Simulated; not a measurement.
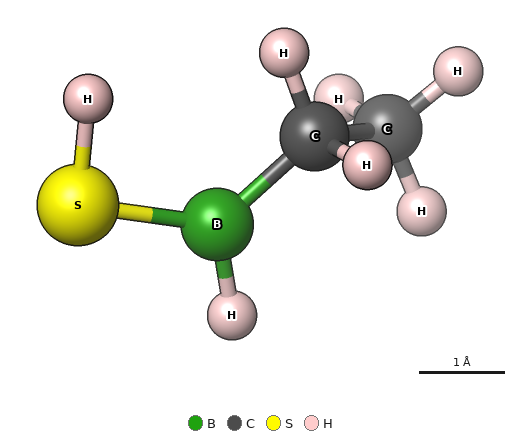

**Figure 1.** The structure as given in the input (ball-and-stick view, seen at a tilt). Bond lengths as drawn: B–C 1.56 Å, B–H 1.20 Å, B–S 1.78 Å, C–C 1.53 Å, C–H 1.09 to 1.10 Å and H–S 1.35 Å.

Run report: C2H7BS, nudged elastic band

C2H7BS, computed with RKS PBE0-D4/def2-SVP.

Figures and captions count atoms from 1; the log counts them from 0 in places.

**Input**
```yaml
crystal:
  periodic: [false, false, false]
  atoms:
    - {symbol: B, position_ang: [-0.394374, 0.139164, 1.147875]}
    - {symbol: C, position_ang: [0.501051, -0.105448, -0.107688]}
    - {symbol: C, position_ang: [-0.255721, -0.659373, -1.314805]}
    - {symbol: S, position_ang: [-0.279397, 1.537140, 2.240424]}
    - {symbol: H, position_ang: [0.702860, 2.211505, 1.614461]}
    - {symbol: H, position_ang: [-1.231925, -0.651754, 1.477013]}
    - {symbol: H, position_ang: [1.248306, -0.848848, 0.211875]}
    - {symbol: H, position_ang: [1.074587, 0.784297, -0.387792]}
    - {symbol: H, position_ang: [-0.791871, -1.575582, -1.056829]}
    - {symbol: H, position_ang: [-0.993951, 0.057421, -1.682717]}
    - {symbol: H, position_ang: [0.420437, -0.888320, -2.141819]}
basis:
  gaussian: {orbitals: def2-SVP}
hamiltonian: {xc: pbe0, dispersion: d4}
neb:
  images: 5
  climbing: true
  max_iterations: 40
  initial_path: idpp
  final_atoms:
    - {symbol: B, position_ang: [-0.989757, 0.084351, 2.505368]}
    - {symbol: C, position_ang: [1.025764, 0.006820, -0.503637]}
    - {symbol: C, position_ang: [-0.219286, -0.153165, -1.357929]}
    - {symbol: S, position_ang: [-1.959270, 1.324900, 2.230610]}
    - {symbol: H, position_ang: [0.968575, 0.903884, 0.117823]}
    - {symbol: H, position_ang: [-0.280594, -0.829061, 2.711308]}
    - {symbol: H, position_ang: [1.167186, -0.849180, 0.161869]}
    - {symbol: H, position_ang: [1.924965, 0.090379, -1.118757]}
    - {symbol: H, position_ang: [-1.119414, -0.223105, -0.742696]}
    - {symbol: H, position_ang: [-0.350903, 0.698242, -2.029675]}
    - {symbol: H, position_ang: [-0.167263, -1.053866, -1.974284]}
```

Machine: 4 threads of Arm Neoverse V1, 23 GiB of memory available, shared host.

Launch command:
```bash
dft run in.yaml --threads 4 --pin off --events-out ev --progress --plain --max-ram 9574MiB
```

**Log**
```
Functional definition: PBE0
  name "PBE0"
  cite "Adamo & Barone, J. Chem. Phys. 110, 6158 (1999) doi:10.1063/1.478522"
  cite "Perdew, Burke & Ernzerhof, Phys. Rev. Lett. 77, 3865 (1996) doi:10.1103/PhysRevLett.77.3865"
  parent pbe
  parameter a = 0.25
  parameter kappa = 0.804
  parameter beta = 0.06672455060314922
  exchange = (1 - a)*pbe_x(kappa = kappa, mu = beta*pi^2/3) + a*exact_x
  correlation = pbe_c(beta = beta)
1052 factors; integrals over basis functions are off by at most 2.7e-4 eV
mean field evaluation 1: about -13681.9098 eV, gradient 4.7e1 eV
mean field evaluation 2: about -13679.0865 eV, gradient 5.7e1 eV
mean field evaluation 4: about -13687.7830 eV, gradient 1.9e0 eV
mean field evaluation 8: about -13687.8230 eV, gradient 7.6e-2 eV
mean field evaluation 16: about -13687.8230 eV, gradient 7.2e-5 eV
mean field -13687.82304886 eV, -503.0182191059 hartree, gradient 7.2e-5 eV, S^2 0.000000; 0 other end points of the search recorded, 0 dependent functions left out
the calculation of the forces begins
reference -13687.82307391 eV, -503.0182200264 hartree; 20, 20 occupied and 75, 75 virtual orbitals, 1052 factors
1050 factors; integrals over basis functions are off by at most 1.0e-3 eV
mean field evaluation 32: about -13687.1275 eV, gradient 2.4e-5 eV
mean field -13687.12749384 eV, -502.9926579305 hartree, gradient 2.4e-5 eV, S^2 0.000000; 0 other end points of the search recorded, 0 dependent functions left out
[... from here on the field's lines of each further geometry are left out, up to the last ...]
WARN: NEB end point (image 0): max|allowed force component| = 2.466e-1 eV/Å (the criterion of neb.relax_end_points is 1.000e-2). That is over neb.f_tol: it is no minimum, so the barrier can be far off. Relax it first
WARN: NEB end point (image 6): max|allowed force component| = 3.257e-1 eV/Å (the criterion of neb.relax_end_points is 1.000e-2). That is over neb.f_tol: it is no minimum, so the barrier can be far off. Relax it first
NEB iter   1: max|band force component| = 2.749e0 eV/Å  barrier→ = 5.7668 eV  barrier← = 5.0482 eV  Δτ_max = 0.2000 Å  (190 SCF iters)
NEB iter   2: max|band force component| = 2.789e0 eV/Å  barrier→ = 4.8009 eV  barrier← = 4.0823 eV  Δτ_max = 0.2000 Å  (153 SCF iters)
NEB iter   3: max|band force component| = 4.750e0 eV/Å  barrier→ = 3.9108 eV  barrier← = 3.1922 eV  Δτ_max = 0.1030 Å  (149 SCF iters)
NEB iter   4: max|band force component| = 3.507e0 eV/Å  barrier→ = 3.3441 eV  barrier← = 2.6255 eV  Δτ_max = 0.2000 Å  (147 SCF iters)
NEB iter   5: max|band force component| = 1.868e0 eV/Å  barrier→ = 2.3916 eV  barrier← = 1.6730 eV  Δτ_max = 0.2000 Å  (145 SCF iters)
NEB iter   6: max|band force component| = 2.296e0 eV/Å  barrier→ = 1.9481 eV  barrier← = 1.2294 eV  Δτ_max = 0.1002 Å  (147 SCF iters)
NEB iter   7: max|band force component| = 1.517e0 eV/Å  barrier→ = 1.6820 eV  barrier← = 0.9634 eV  Δτ_max = 0.0990 Å  (147 SCF iters)
NEB iter   8: max|band force component| = 8.481e-1 eV/Å  barrier→ = 1.5629 eV  barrier← = 0.8443 eV  Δτ_max = 0.0988 Å  (145 SCF iters)
NEB iter   9: max|band force component| = 5.381e-1 eV/Å  barrier→ = 1.4645 eV  barrier← = 0.7459 eV  Δτ_max = 0.0980 Å  (149 SCF iters)
NEB iter  10: max|band force component| = 1.789e0 eV/Å  barrier→ = 1.4293 eV  barrier← = 0.7107 eV  CI = image 2  Δτ_max = 0.1012 Å  (141 SCF iters)
NEB iter  11: max|band force component| = 1.615e0 eV/Å  barrier→ = 1.6344 eV  barrier← = 0.9157 eV  CI = image 2  Δτ_max = 0.2000 Å  (141 SCF iters)
NEB iter  12: max|band force component| = 1.180e0 eV/Å  barrier→ = 2.0793 eV  barrier← = 1.3607 eV  CI = image 2  Δτ_max = 0.2000 Å  (138 SCF iters)
NEB iter  13: max|band force component| = 1.761e0 eV/Å  barrier→ = 2.3836 eV  barrier← = 1.6650 eV  CI = image 2  Δτ_max = 0.0964 Å  (147 SCF iters)
NEB iter  14: max|band force component| = 5.383e-1 eV/Å  barrier→ = 2.2390 eV  barrier← = 1.5203 eV  CI = image 2  Δτ_max = 0.0621 Å  (139 SCF iters)
NEB iter  15: max|band force component| = 3.862e-1 eV/Å  barrier→ = 2.2045 eV  barrier← = 1.4858 eV  CI = image 2  Δτ_max = 0.0597 Å  (142 SCF iters)
NEB iter  16: max|band force component| = 2.074e-1 eV/Å  barrier→ = 2.1911 eV  barrier← = 1.4725 eV  CI = image 2  Δτ_max = 0.0807 Å  (147 SCF iters)
NEB iter  17: max|band force component| = 3.122e-1 eV/Å  barrier→ = 2.2014 eV  barrier← = 1.4828 eV  CI = image 2  Δτ_max = 0.0403 Å  (149 SCF iters)
NEB iter  18: max|band force component| = 1.759e-1 eV/Å  barrier→ = 2.1894 eV  barrier← = 1.4708 eV  CI = image 2  Δτ_max = 0.0418 Å  (140 SCF iters)
NEB iter  19: max|band force component| = 7.491e-2 eV/Å  barrier→ = 2.1859 eV  barrier← = 1.4673 eV  CI = image 2  Δτ_max = 0.0173 Å  (139 SCF iters)
the calculation of the forces begins
reference -13685.63679709 eV, -502.9378758353 hartree; 20, 20 occupied and 75, 75 virtual orbitals, 1052 factors
these checks for a lower state are left out or cut short: stability, starts, cluster_reference, orbital_swaps, neighbouring_geometries, increment
1052 factors; integrals over basis functions are off by at most 1.0e-3 eV
mean field -13685.63641784 eV, -502.9378618979 hartree, gradient 3.2e-6 eV, S^2 0.000000; 0 other end points of the search recorded, 0 dependent functions left out
the calculation of the forces begins
reference -13685.63644267 eV, -502.9378628104 hartree; 20, 20 occupied and 75, 75 virtual orbitals, 1052 factors
NEB iter  20: max|band force component| = 2.790e-2 eV/Å  barrier→ = 2.1860 eV  barrier← = 1.4674 eV  CI = image 2  CI's point: of a kind that is not told: the force calls were inconclusive, a negative curvature could not be distinguished from the path's own, the only one lies far off the path, or fixed occupations may fill a level only in part  Δτ_max = 0.0000 Å  (1121 SCF iters)
```

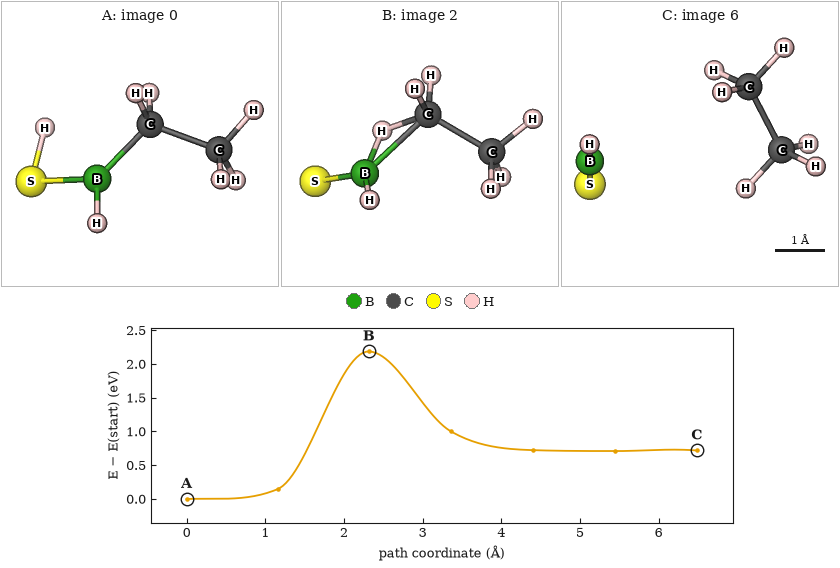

**Figure 2.** Images of the last band (counted from 0; ball-and-stick, seen at a tilt) above the energy along the path; the line is a cubic interpolation that uses the forces. The highest image is number 2, 2.186 eV above the start and 1.467 eV above the end (the climbing image); the end lies 0.719 eV above the start. The path is 6.49 Å long. The band converged in 20 iterations. The end points carry forces over 0.1 eV/Å, so they aren't fully relaxed minima and the barriers are approximate.

```
Total energy: -13685.79921623 eV, -502.9438446284 hartree
Atom 0 at    -0.446913     0.009075     1.380060 Å, force    -0.014859     0.019132     0.038774 eV/Å
Atom 1 at     0.638097     0.062192    -0.030056 Å, force    -0.008293     0.015314    -0.007948 eV/Å
Atom 2 at    -0.201015    -0.339547    -1.232161 Å, force     0.007729    -0.006050    -0.000495 eV/Å
Atom 3 at    -0.777734     1.487566     2.192179 Å, force     0.012496    -0.018610     0.001573 eV/Å
Atom 4 at     0.219563     1.021886     0.795550 Å, force     0.003589    -0.008002    -0.025703 eV/Å
Atom 5 at    -0.794190    -1.140510     1.496937 Å, force     0.000782     0.000398    -0.015722 eV/Å
Atom 6 at     1.342491    -0.708658     0.319274 Å, force    -0.005465     0.004016     0.008565 eV/Å
Atom 7 at     1.279963     0.931710    -0.287291 Å, force     0.001669    -0.003801     0.000940 eV/Å
Atom 8 at    -0.800593    -1.236272    -1.019340 Å, force     0.002002    -0.002636    -0.000962 eV/Å
Atom 9 at    -0.894974     0.467371    -1.511344 Å, force    -0.000503    -0.002071     0.000663 eV/Å
Atom 10 at     0.435307    -0.554613    -2.103809 Å, force     0.000855     0.002309     0.000315 eV/Å
Dipole moment:     0.413792    -0.299315    -0.674215 e Å
```

**The last band as extended XYZ (Å, eV, eV/Å)**
```
11
Properties=species:S:1:pos:R:3:forces:R:3 image=0 energy=-13687.98519
B    -0.3944    0.1392    1.1479    0.1320   0.1532  -0.0030
C     0.5011   -0.1054   -0.1077   -0.2202  -0.0665  -0.1436
C    -0.2557   -0.6594   -1.3148    0.1593   0.1091   0.2372
S    -0.2794    1.5371    2.2404   -0.1536  -0.0357   0.1628
H     0.7029    2.2115    1.6145    0.1526   0.1067  -0.0961
H    -1.2319   -0.6518    1.4770   -0.2112  -0.1951   0.0941
H     1.2483   -0.8488    0.2119    0.1707  -0.1640   0.1020
H     1.0746    0.7843   -0.3878    0.1583   0.2283  -0.0577
H    -0.7919   -1.5756   -1.0568   -0.1491  -0.2466   0.0494
H    -0.9940    0.0574   -1.6827   -0.2018   0.1786  -0.1120
H     0.4204   -0.8883   -2.1418    0.1628  -0.0679  -0.2332
11
Properties=species:S:1:pos:R:3:forces:R:3 image=1 energy=-13687.83827
B    -0.3256   -0.0805    1.2422    0.0761  -0.1141  -0.0838
C     0.6164   -0.1602   -0.0141   -0.0336  -0.1228  -0.0044
C    -0.2304   -0.4378   -1.2589    0.0108  -0.0530  -0.0223
S    -0.5914    1.4902    2.0279    0.0526  -0.0696  -0.0877
H     0.2640    1.9953    1.1164   -0.0212   0.6691   0.2489
H    -0.9159   -1.0530    1.6441   -0.0391  -0.0090   0.0737
H     1.3333   -0.9804    0.1577    0.0264  -0.1412  -0.1196
H     1.2268    0.7491   -0.1758   -0.0753  -0.0639   0.1059
H    -0.9044   -1.2913   -1.0916   -0.0126  -0.0543  -0.0811
H    -0.8621    0.4305   -1.5081    0.0106  -0.0327   0.0066
H     0.3893   -0.6618   -2.1398    0.0054  -0.0085  -0.0362
11
Properties=species:S:1:pos:R:3:forces:R:3 image=2 energy=-13685.79919
B    -0.4469    0.0091    1.3801   -0.0149   0.0191   0.0388
C     0.6381    0.0622   -0.0301   -0.0083   0.0153  -0.0079
C    -0.2010   -0.3395   -1.2322    0.0077  -0.0060  -0.0005
S    -0.7777    1.4876    2.1922    0.0125  -0.0186   0.0016
H     0.2196    1.0219    0.7955    0.0036  -0.0080  -0.0257
H    -0.7942   -1.1405    1.4969    0.0008   0.0004  -0.0157
H     1.3425   -0.7087    0.3193   -0.0055   0.0040   0.0086
H     1.2800    0.9317   -0.2873    0.0017  -0.0038   0.0009
H    -0.8006   -1.2363   -1.0193    0.0020  -0.0026  -0.0010
H    -0.8950    0.4674   -1.5113   -0.0005  -0.0021   0.0007
H     0.4353   -0.5546   -2.1038    0.0009   0.0023   0.0003
11
Properties=species:S:1:pos:R:3:forces:R:3 image=3 energy=-13686.98287
B    -0.8970   -0.1236    1.8814   -0.3070  -0.0236   0.3624
C     0.8130    0.2482   -0.1904    0.1287   0.1100  -0.1288
C    -0.0939   -0.2592   -1.2962    0.0356   0.0276  -0.0303
S    -1.2295    1.2965    2.5737   -0.1966  -0.0262   0.2426
H     0.2564    0.7540    0.6181    0.0938  -0.1769  -0.1654
H    -0.7645   -1.2347    1.4779   -0.0158   0.0204   0.0452
H     1.4287   -0.5484    0.2563    0.0310   0.0495  -0.0459
H     1.4837    1.0463   -0.5324    0.1962   0.0016  -0.2284
H    -0.6394   -1.1758   -1.0167    0.0290   0.0500   0.0557
H    -0.8478    0.4928   -1.5749    0.0322   0.0188  -0.0433
H     0.4903   -0.4960   -2.1969   -0.0271  -0.0512  -0.0637
11
Properties=species:S:1:pos:R:3:forces:R:3 image=4 energy=-13687.26152
B    -1.2329   -0.4350    2.1893   -0.0110  -0.0074   0.0168
C     0.9655    0.3820   -0.3233    0.0075   0.0024  -0.0100
C    -0.0076   -0.1458   -1.3632    0.0032   0.0033  -0.0009
S    -1.7211    0.9413    2.8576   -0.0188  -0.0077   0.0137
H     0.4404    0.8309    0.5343    0.0109   0.0061  -0.0057
H    -0.8758   -1.4584    1.7015   -0.0105  -0.0061   0.0141
H     1.6166   -0.4156    0.0686    0.0080   0.0043  -0.0090
H     1.6199    1.1630   -0.7399    0.0087   0.0015  -0.0150
H    -0.6340   -0.9596   -0.9638   -0.0029   0.0086   0.0058
H    -0.6891    0.6433   -1.7171    0.0066   0.0045  -0.0075
H     0.5182   -0.5457   -2.2440   -0.0017  -0.0095  -0.0023
11
Properties=species:S:1:pos:R:3:forces:R:3 image=5 energy=-13687.27536
B    -1.2267   -0.7897    2.2005    0.0006  -0.0003   0.0004
C     1.0237    0.4860   -0.3484   -0.0001   0.0004  -0.0005
C    -0.0442    0.0218   -1.3236   -0.0001   0.0001   0.0001
S    -2.1148    0.5078    2.5253   -0.0005  -0.0012  -0.0005
H     0.5901    1.0765    0.4737    0.0003   0.0010  -0.0005
H    -0.5712   -1.7528    1.9639    0.0005  -0.0006   0.0007
H     1.5600   -0.3639    0.1034   -0.0009   0.0001   0.0008
H     1.7771    1.1181   -0.8438    0.0007  -0.0008  -0.0003
H    -0.8005   -0.6097   -0.8308   -0.0009   0.0014   0.0002
H    -0.5798    0.8732   -1.7714    0.0008   0.0004  -0.0008
H     0.3861   -0.5671   -2.1487   -0.0003  -0.0007   0.0005
11
Properties=species:S:1:pos:R:3:forces:R:3 image=6 energy=-13687.26656
B    -1.0061   -1.0611    2.2639   -0.0266   0.0155   0.0018
C     0.9522    0.5390   -0.3298   -0.2103  -0.0705  -0.2078
C    -0.1063    0.2023   -1.3650    0.2140   0.0639   0.2035
S    -2.3793   -0.2458    2.2018   -0.2947   0.1776  -0.0201
H     0.5296    1.1138    0.4980   -0.0989   0.1534   0.2289
H     0.0006   -1.6643    2.3124    0.3257  -0.1972   0.0194
H     1.4031   -0.3644    0.0900    0.1260  -0.2282   0.1246
H     1.7607    1.1329   -0.7628    0.2260   0.1604  -0.1004
H    -0.9210   -0.3801   -0.9283   -0.2269  -0.1526   0.1057
H    -0.5463    1.1072   -1.7905   -0.1297   0.2341  -0.1253
H     0.3128   -0.3792   -2.1897    0.0955  -0.1562  -0.2302
```

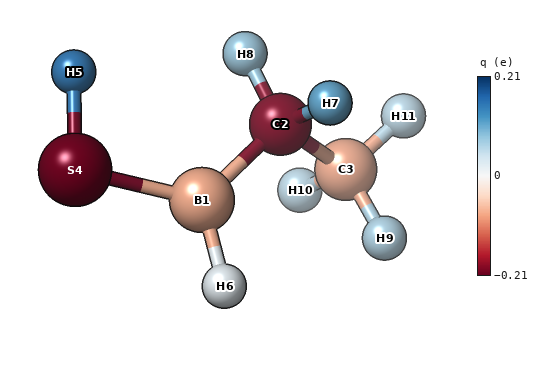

**Figure 3.** Mulliken charges, as the colour of each atom (ball-and-stick view, seen at a tilt; atoms are numbered from 1 in the order of the input). By element: B −0.08, C −0.20 to −0.09, S −0.20 and H +0.02 to +0.15 e.

**Key numbers**

```json
{"quantity": "outcome", "value": "converged"}
{"quantity": "highest image above the start", "value": "2.186 eV"}
{"quantity": "highest image above the end", "value": "1.467 eV"}
{"quantity": "dipole moment (one image of the band)", "value": "4.06 D"}
{"quantity": "wall time", "value": "2.5 min (CPU time 9.3 min)"}
{"quantity": "peak memory", "value": "0.53 GiB"}
```
